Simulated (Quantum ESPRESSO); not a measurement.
# CaS: infrared lines

Oldhamite (CaS, space group Fm3̄m, No. 225), a = 5.562 Å. Zone-centre modes computed with LDA in Quantum ESPRESSO (a plane-wave cutoff of 980 eV and 8 × 8 × 8 k-points), at the computed lattice constants. Each line is drawn with a width of 12 cm⁻¹, chosen for the plot; the lines are those of transverse modes, and the longitudinal ones of polar modes lie higher.

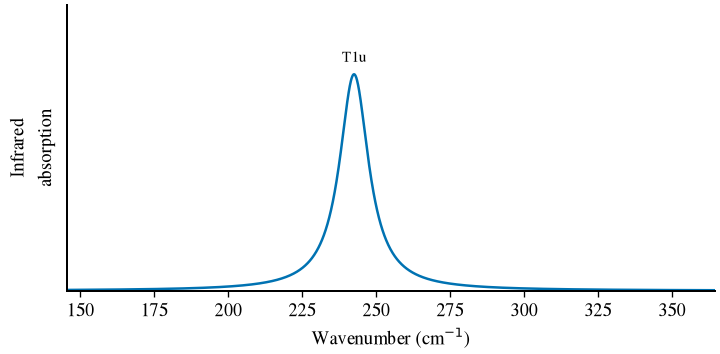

With two atoms in the primitive cell there are 3 optical modes. The two transverse ones lie at 242.6 cm⁻¹; the longitudinal one is lifted by its electric field.

Measured cost of this study's runs, whether or not they are used above (LDA, CaS, 2 atoms, k-mesh 8×8×8, cutoff 72 Ry), on shared hosts:

| program | run | q-mesh | hardware | wall time |
| --- | --- | --- | --- | --- |
| Quantum ESPRESSO's pw.x | SCF | – | 4 MPI ranks of Arm Neoverse V2 | 7.9 s |
| Quantum ESPRESSO's ph.x | phonons by linear response | 4×4×4 | 4 MPI ranks of Arm Neoverse V2 | 46 min |
| Quantum ESPRESSO's dynmat.x | zone-centre modes, IR and Raman | – | 1 thread of Arm Neoverse V2 | 0.45 s |

Each time is that of one step. Some steps read the files of earlier runs, which need not all be listed here.

[This study's Quantum ESPRESSO runs used version 7.5.]
